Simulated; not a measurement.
# Run report: CH4Cl3NTi, molecular dynamics (part 1 of 2)

System: CH4Cl3NTi, SMILES C[NH][Ti]([Cl])([Cl])[Cl].
Method: RKS BLYP-d3bj/6-31G*.

The geometry comes from this level: PBE0-D4/def2-TZVP. Figures and captions count atoms from 1; the log counts them from 0 in places.

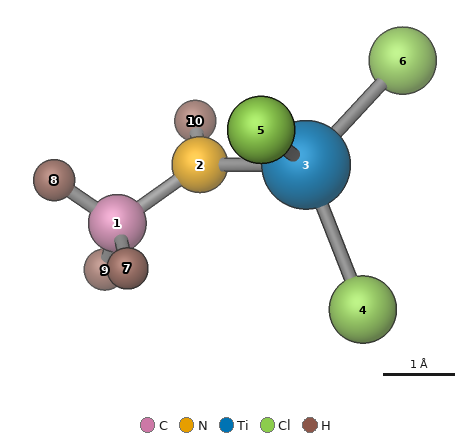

Figure 1. The input geometry (ball-and-stick view, seen at a tilt; atoms are numbered from 1 in the order of the input). Sticks mark near contacts.

## Summary

- outcome: finished
- mean temperature over the second half: 1124 K
- trajectory: 50 steps, 50 fs
- ensemble: nvt_langevin
- temperature in the input: 1500 K
- time step: 1 fs
- potential energy (last step): −63278.0933 eV
- mean-field energy (last step): −63277.3665 eV
- dispersion energy (last step): −0.7268 eV
- SCF solution under orbital rotations (last step): stable
- largest force (length of the vector) (last step): 3.281 eV/Å
- dipole moment (last step): 4.11 D
- hardware: 4 threads of Arm Neoverse V2, 23 GiB of memory available, shared host
- wall time: 2.1 min (CPU time 7.8 min)
- peak memory: 0.68 GiB

## Notes

So short a trajectory is not equilibrated. The logged temperature at the start can lie below the typed one, since it is counted over all degrees of freedom.

## Input file
```yaml
crystal:
  periodic: [false, false, false]
  atoms:
    - {symbol: C, position_ang: [0.633377, -1.226805, 0.553875]}
    - {symbol: N, position_ang: [0.405649, 0.200753, 0.515026]}
    - {symbol: Ti, position_ang: [-0.690056, 1.066893, -0.666101]}
    - {symbol: Cl, position_ang: [-2.703150, 0.223488, -0.422477]}
    - {symbol: Cl, position_ang: [0.035913, 0.600993, -2.685791]}
    - {symbol: Cl, position_ang: [-0.580285, 3.192967, -0.179385]}
    - {symbol: H, position_ang: [0.050876, -1.720281, -0.226536]}
    - {symbol: H, position_ang: [1.688189, -1.462876, 0.381339]}
    - {symbol: H, position_ang: [0.326026, -1.649195, 1.515760]}
    - {symbol: H, position_ang: [0.916561, 0.722863, 1.217191]}
basis:
  gaussian: {orbitals: "6-31G*"}
hamiltonian: {xc: {name: BLYP}, dispersion: d3bj}
md: {timestep: 1 fs, n_steps: 50, ensemble: nvt_langevin, temperature: 1500, initial_velocities: maxwell_boltzmann, friction: 0.01, seed: 745}
```

Launched with:
```bash
dft run in.yaml --threads 4 --pin off --events-out ev --progress --plain --max-ram 11315MiB
```

## The program's output
```
Functional definition: BLYP
  name "BLYP"
  cite "Becke, Phys. Rev. A 38, 3098 (1988) doi:10.1103/PhysRevA.38.3098"
  cite "Lee, Yang & Parr, Phys. Rev. B 37, 785 (1988) doi:10.1103/PhysRevB.37.785"
  parameter beta = 0.0042
  parameter a = 0.04918
  parameter b = 0.132
  parameter c = 0.2533
  parameter d = 0.349
  exchange = b88_x(beta = beta)
  correlation = lyp_c(a = a, b = b, c = c, d = d)
1610 factors; their error is unknown
mean field evaluation 1: about -63266.5425 eV, gradient 7.4e1 eV
mean field evaluation 2: about -62945.6276 eV, gradient 3.8e2 eV
mean field evaluation 4: about -63259.9679 eV, gradient 1.0e2 eV
mean field evaluation 8: about -63278.5939 eV, gradient 1.6e-2 eV
mean field -63278.52314336 eV, -2325.4428337949 hartree, gradient 6.6e-6 eV, S^2 0.000000; 0 other end points of the search recorded, 0 dependent functions left out
the calculation of the forces begins
reference -63278.52358419 eV, -2325.4428499953 hartree; 45, 45 occupied and 86, 86 virtual orbitals, 1610 factors
md step     0: t =     0.00 fs  T =  1350.0 K  F+E_penalty+E_count = -63279.27863764 eV  E_kin = 1.745010 eV  (56 SCF iters)
these checks for a lower state are left out or cut short: starts, cluster_reference, orbital_swaps, neighbouring_geometries, increment
1610 factors; their error is unknown
mean field evaluation 16: about -63278.4372 eV, gradient 2.8e-1 eV
mean field -63278.43735496 eV, -2325.4396811295 hartree, gradient 6.6e-6 eV, S^2 0.000000; 0 other end points of the search recorded, 0 dependent functions left out
the calculation of the forces begins
reference -63278.43779668 eV, -2325.4396973622 hartree; 45, 45 occupied and 86, 86 virtual orbitals, 1610 factors
md step     1: t =     1.00 fs  T =  1270.7 K  F+E_penalty+E_count = -63279.19170657 eV  E_kin = 1.642550 eV  (35 SCF iters, 3 dispersion substeps)
[... from here on the SCF iterations and repeated set-up lines of each step are left out, up to the last step ...]
md step     2: t =     2.00 fs  T =  1136.3 K  F+E_penalty+E_count = -63279.03632570 eV  E_kin = 1.468717 eV  (37 SCF iters, 3 dispersion substeps)
md step     3: t =     3.00 fs  T =  1066.8 K  F+E_penalty+E_count = -63278.94117976 eV  E_kin = 1.378941 eV  (36 SCF iters, 3 dispersion substeps)
md step     4: t =     4.00 fs  T =  1182.3 K  F+E_penalty+E_count = -63278.91775193 eV  E_kin = 1.528208 eV  (36 SCF iters, 3 dispersion substeps)
md step     5: t =     5.00 fs  T =  1206.0 K  F+E_penalty+E_count = -63278.92279443 eV  E_kin = 1.558829 eV  (37 SCF iters, 3 dispersion substeps)
md step     6: t =     6.00 fs  T =  1231.6 K  F+E_penalty+E_count = -63278.92364449 eV  E_kin = 1.591990 eV  (36 SCF iters, 3 dispersion substeps)
md step     7: t =     7.00 fs  T =  1205.0 K  F+E_penalty+E_count = -63278.88180889 eV  E_kin = 1.557628 eV  (36 SCF iters, 3 dispersion substeps)
md step     8: t =     8.00 fs  T =  1173.8 K  F+E_penalty+E_count = -63278.77737548 eV  E_kin = 1.517312 eV  (36 SCF iters, 3 dispersion substeps)
md step     9: t =     9.00 fs  T =  1023.1 K  F+E_penalty+E_count = -63278.70833821 eV  E_kin = 1.322476 eV  (37 SCF iters, 3 dispersion substeps)
md step    10: t =    10.00 fs  T =  1072.9 K  F+E_penalty+E_count = -63278.80711541 eV  E_kin = 1.386878 eV  (36 SCF iters, 3 dispersion substeps)
md step    11: t =    11.00 fs  T =  1284.1 K  F+E_penalty+E_count = -63278.94893537 eV  E_kin = 1.659873 eV  (36 SCF iters, 3 dispersion substeps)
md step    12: t =    12.00 fs  T =  1277.6 K  F+E_penalty+E_count = -63278.90622664 eV  E_kin = 1.651365 eV  (37 SCF iters, 3 dispersion substeps)
md step    13: t =    13.00 fs  T =  1180.6 K  F+E_penalty+E_count = -63278.75585673 eV  E_kin = 1.526083 eV  (36 SCF iters, 3 dispersion substeps)
md step    14: t =    14.00 fs  T =  1126.4 K  F+E_penalty+E_count = -63278.66666527 eV  E_kin = 1.456017 eV  (36 SCF iters, 3 dispersion substeps)
md step    15: t =    15.00 fs  T =  1125.9 K  F+E_penalty+E_count = -63278.67898382 eV  E_kin = 1.455289 eV  (37 SCF iters, 3 dispersion substeps)
md step    16: t =    16.00 fs  T =  1309.4 K  F+E_penalty+E_count = -63278.72985281 eV  E_kin = 1.692506 eV  (37 SCF iters, 3 dispersion substeps)
md step    17: t =    17.00 fs  T =  1320.6 K  F+E_penalty+E_count = -63278.72650395 eV  E_kin = 1.707026 eV  (36 SCF iters, 3 dispersion substeps)
md step    18: t =    18.00 fs  T =  1224.5 K  F+E_penalty+E_count = -63278.65161741 eV  E_kin = 1.582775 eV  (37 SCF iters, 3 dispersion substeps)
md step    19: t =    19.00 fs  T =  1170.8 K  F+E_penalty+E_count = -63278.55880700 eV  E_kin = 1.513392 eV  (36 SCF iters, 3 dispersion substeps)
md step    20: t =    20.00 fs  T =  1082.5 K  F+E_penalty+E_count = -63278.50976920 eV  E_kin = 1.399304 eV  (36 SCF iters, 3 dispersion substeps)
md step    21: t =    21.00 fs  T =  1118.0 K  F+E_penalty+E_count = -63278.56203547 eV  E_kin = 1.445146 eV  (36 SCF iters, 3 dispersion substeps)
md step    22: t =    22.00 fs  T =  1278.8 K  F+E_penalty+E_count = -63278.67500904 eV  E_kin = 1.653009 eV  (37 SCF iters, 3 dispersion substeps)
md step    23: t =    23.00 fs  T =  1384.4 K  F+E_penalty+E_count = -63278.67932558 eV  E_kin = 1.789536 eV  (36 SCF iters, 3 dispersion substeps)
md step    24: t =    24.00 fs  T =  1286.0 K  F+E_penalty+E_count = -63278.50928792 eV  E_kin = 1.662243 eV  (36 SCF iters, 3 dispersion substeps)
md step    25: t =    25.00 fs  T =  1174.4 K  F+E_penalty+E_count = -63278.40476923 eV  E_kin = 1.518050 eV  (36 SCF iters, 3 dispersion substeps)
md step    26: t =    26.00 fs  T =  1239.6 K  F+E_penalty+E_count = -63278.49180810 eV  E_kin = 1.602267 eV  (36 SCF iters, 3 dispersion substeps)
md step    27: t =    27.00 fs  T =  1237.2 K  F+E_penalty+E_count = -63278.56682213 eV  E_kin = 1.599175 eV  (36 SCF iters, 3 dispersion substeps)
md step    28: t =    28.00 fs  T =  1160.4 K  F+E_penalty+E_count = -63278.55275385 eV  E_kin = 1.499933 eV  (36 SCF iters, 3 dispersion substeps)
md step    29: t =    29.00 fs  T =  1008.1 K  F+E_penalty+E_count = -63278.49385367 eV  E_kin = 1.303032 eV  (36 SCF iters, 3 dispersion substeps)
md step    30: t =    30.00 fs  T =   904.3 K  F+E_penalty+E_count = -63278.42653529 eV  E_kin = 1.168919 eV  (25 SCF iters, 3 dispersion substeps)
md step    31: t =    31.00 fs  T =  1029.4 K  F+E_penalty+E_count = -63278.41697133 eV  E_kin = 1.330615 eV  (36 SCF iters, 3 dispersion substeps)
md step    32: t =    32.00 fs  T =  1104.9 K  F+E_penalty+E_count = -63278.49088526 eV  E_kin = 1.428177 eV  (37 SCF iters, 3 dispersion substeps)
md step    33: t =    33.00 fs  T =  1266.0 K  F+E_penalty+E_count = -63278.63987450 eV  E_kin = 1.636475 eV  (36 SCF iters, 3 dispersion substeps)
md step    34: t =    34.00 fs  T =  1350.9 K  F+E_penalty+E_count = -63278.70669971 eV  E_kin = 1.746130 eV  (37 SCF iters, 3 dispersion substeps)
md step    35: t =    35.00 fs  T =  1276.9 K  F+E_penalty+E_count = -63278.55649288 eV  E_kin = 1.650540 eV  (35 SCF iters, 3 dispersion substeps)
md step    36: t =    36.00 fs  T =  1127.7 K  F+E_penalty+E_count = -63278.32080123 eV  E_kin = 1.457627 eV  (36 SCF iters, 3 dispersion substeps)
md step    37: t =    37.00 fs  T =  1109.1 K  F+E_penalty+E_count = -63278.23722894 eV  E_kin = 1.433683 eV  (37 SCF iters, 3 dispersion substeps)
md step    38: t =    38.00 fs  T =  1121.1 K  F+E_penalty+E_count = -63278.25178739 eV  E_kin = 1.449180 eV  (36 SCF iters, 3 dispersion substeps)
md step    39: t =    39.00 fs  T =  1096.4 K  F+E_penalty+E_count = -63278.21445639 eV  E_kin = 1.417143 eV  (37 SCF iters, 3 dispersion substeps)
md step    40: t =    40.00 fs  T =  1001.5 K  F+E_penalty+E_count = -63278.16043424 eV  E_kin = 1.294523 eV  (36 SCF iters, 3 dispersion substeps)
md step    41: t =    41.00 fs  T =   959.2 K  F+E_penalty+E_count = -63278.15671810 eV  E_kin = 1.239800 eV  (36 SCF iters, 3 dispersion substeps)
md step    42: t =    42.00 fs  T =   988.5 K  F+E_penalty+E_count = -63278.19805013 eV  E_kin = 1.277786 eV  (37 SCF iters, 3 dispersion substeps)
md step    43: t =    43.00 fs  T =  1104.8 K  F+E_penalty+E_count = -63278.27477632 eV  E_kin = 1.428048 eV  (36 SCF iters, 3 dispersion substeps)
md step    44: t =    44.00 fs  T =  1141.7 K  F+E_penalty+E_count = -63278.38400141 eV  E_kin = 1.475789 eV  (36 SCF iters, 3 dispersion substeps)
md step    45: t =    45.00 fs  T =  1249.4 K  F+E_penalty+E_count = -63278.46976869 eV  E_kin = 1.614968 eV  (37 SCF iters, 3 dispersion substeps)
md step    46: t =    46.00 fs  T =  1143.3 K  F+E_penalty+E_count = -63278.42423566 eV  E_kin = 1.477892 eV  (35 SCF iters, 3 dispersion substeps)
md step    47: t =    47.00 fs  T =  1119.8 K  F+E_penalty+E_count = -63278.29996715 eV  E_kin = 1.447432 eV  (37 SCF iters, 3 dispersion substeps)
md step    48: t =    48.00 fs  T =  1123.9 K  F+E_penalty+E_count = -63278.24645908 eV  E_kin = 1.452731 eV  (37 SCF iters, 3 dispersion substeps)
md step    49: t =    49.00 fs  T =  1096.9 K  F+E_penalty+E_count = -63278.20186813 eV  E_kin = 1.417805 eV  (36 SCF iters, 3 dispersion substeps)
these checks for a lower state are left out or cut short: starts, cluster_reference, orbital_swaps, neighbouring_geometries, increment
1610 factors; their error is unknown
mean field -63277.36609718 eV, -2325.4003131320 hartree, gradient 8.2e-6 eV, S^2 0.000000; 0 other end points of the search recorded, 0 dependent functions left out
the calculation of the forces begins
reference -63277.36654036 eV, -2325.4003294188 hartree; 45, 45 occupied and 86, 86 virtual orbitals, 1610 factors
1610 factors; their error is unknown
mean field evaluation 416: about -63277.3661 eV, gradient 2.7e-3 eV
mean field -63277.36609718 eV, -2325.4003131320 hartree, gradient 2.4e-5 eV, S^2 0.000000; 1 other end points of the search recorded, 0 dependent functions left out
the calculation of the forces begins
reference -63277.36654036 eV, -2325.4003294188 hartree; 45, 45 occupied and 86, 86 virtual orbitals, 1610 factors
md step    50: t =    50.00 fs  T =  1075.8 K  F+E_penalty+E_count = -63278.09290337 eV  E_kin = 1.390557 eV  (37 SCF iters, 3 dispersion substeps)
```

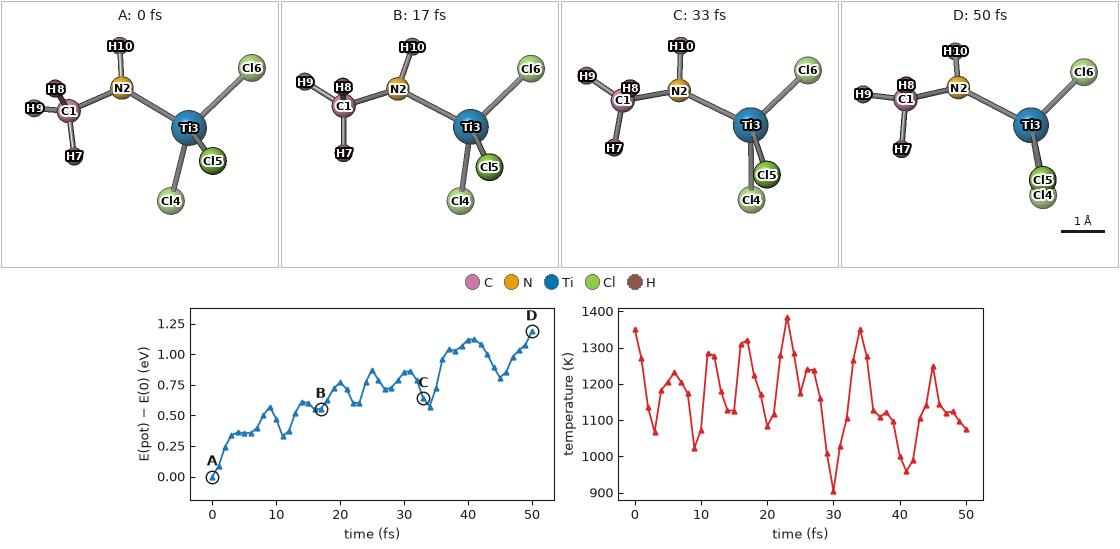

Figure 2. Frames of the molecular dynamics (ball-and-stick, seen at a tilt) above the curves, on which the letters mark them. The trajectory kept here has 51 frames over 50 fs. The temperature starts at 1350 K, ranges from 904 to 1384 K and averages 1124 K over the second half. The potential energy ends 1.186 eV above its first value. After an unweighted best fit of the last frame on the first, the root-mean-square displacement is 0.43 Å, and Cl4 has moved furthest (0.89 Å).

```
Total energy: -63278.09334656 eV, -2325.4270390540 hartree
Atom 0 at     0.996109    -1.098990     0.794200 Å, force    -1.757260    -2.717490    -0.537597 eV/Å
Atom 1 at     0.425407     0.247813     0.690984 Å, force    -0.033838     0.741170     0.366598 eV/Å
Atom 2 at    -0.525085     1.143780    -0.697498 Å, force     1.090710    -1.395274    -0.636462 eV/Å
Atom 3 at    -2.653727     0.915610    -0.840999 Å, force    -1.656752    -1.072071     0.108540 eV/Å
Atom 4 at    -0.026812     0.096423    -2.733203 Å, force     0.252408     0.700224     0.870742 eV/Å
Atom 5 at    -0.838141     3.164523     0.025066 Å, force     0.876861     1.418153     0.247327 eV/Å
Atom 6 at     0.310960    -1.819740     0.187563 Å, force     0.813274     1.092163     0.317375 eV/Å
Atom 7 at     2.003710    -1.248971     0.264607 Å, force    -0.773406     0.418870     1.287196 eV/Å
Atom 8 at     0.794200    -1.624653     1.832262 Å, force     1.218913     1.338694    -1.321492 eV/Å
Atom 9 at     0.549143     0.827476     1.560828 Å, force    -0.030910    -0.524438    -0.702229 eV/Å
Dipole moment:     0.498129    -0.230965     0.655995 e Å
```

## Trajectory as extended XYZ (Å, eV, eV/Å), 21 of the 51 frames kept, from step=0 to step=50
```
10
Properties=species:S:1:pos:R:3:forces:R:3 step=0 time_fs=0.0 energy=-63279.27864 temperature=1350.0
C     0.6334   -1.2268    0.5539    0.0533  -0.3767   0.0023
N     0.4056    0.2008    0.5150   -0.0423   0.1034  -0.0326
Ti   -0.6901    1.0669   -0.6661   -0.0916   0.1571  -0.0841
Cl   -2.7031    0.2235   -0.4225   -0.5227  -0.2157   0.0669
Cl    0.0359    0.6010   -2.6858    0.1915  -0.1173  -0.5237
Cl   -0.5803    3.1930   -0.1794    0.0205   0.5201   0.1114
H     0.0509   -1.7203   -0.2265   -0.1710  -0.1350  -0.2277
H     1.6882   -1.4629    0.3813    0.3502  -0.0915  -0.0479
H     0.3260   -1.6492    1.5158   -0.0910  -0.1519   0.3193
H     0.9166    0.7229    1.2172    0.3031   0.3076   0.4160
10
Properties=species:S:1:pos:R:3:forces:R:3 step=2 time_fs=2.0 energy=-63279.03633 temperature=1136.3
C     0.6370   -1.2221    0.5826    2.9000  -0.5071  -1.8380
N     0.3916    0.1833    0.5224    0.6663   0.8028   0.9169
Ti   -0.6785    1.0661   -0.6733   -0.2451   0.2969   0.2363
Cl   -2.7039    0.2504   -0.4401   -0.5132  -0.2201   0.0588
Cl    0.0274    0.5790   -2.6788    0.2955  -0.1578  -0.7246
Cl   -0.5842    3.1953   -0.1760    0.0536   0.4425   0.0643
H     0.0343   -1.7504   -0.1273   -0.4703  -0.4393  -0.9691
H     1.7894   -1.4398    0.3180   -2.0910   0.1698   0.5618
H     0.3852   -1.6488    1.5071   -0.1903  -0.6319   2.0143
H     0.9935    0.6605    1.2195   -0.4056   0.2444  -0.3208
10
Properties=species:S:1:pos:R:3:forces:R:3 step=5 time_fs=5.0 energy=-63278.92279 temperature=1206.0
C     0.6549   -1.2212    0.6117    1.4970  -2.7683  -0.7319
N     0.3756    0.1593    0.5397    1.2931   1.4580   1.5373
Ti   -0.6602    1.0643   -0.6835   -0.4306   0.3866   0.7591
Cl   -2.7060    0.2909   -0.4687   -0.4609  -0.2136   0.0531
Cl    0.0159    0.5446   -2.6698    0.4414  -0.2175  -1.0170
Cl   -0.5917    3.1985   -0.1732    0.1066   0.3425   0.0012
H    -0.0198   -1.8298   -0.0257    0.3265   0.2928  -0.3366
H     1.7943   -1.3862    0.2675   -2.0997  -0.1776   0.7246
H     0.4621   -1.6907    1.6133    0.4903   0.5390  -0.1134
H     1.0818    0.5908    1.2077   -1.1637   0.3581  -0.8763
```
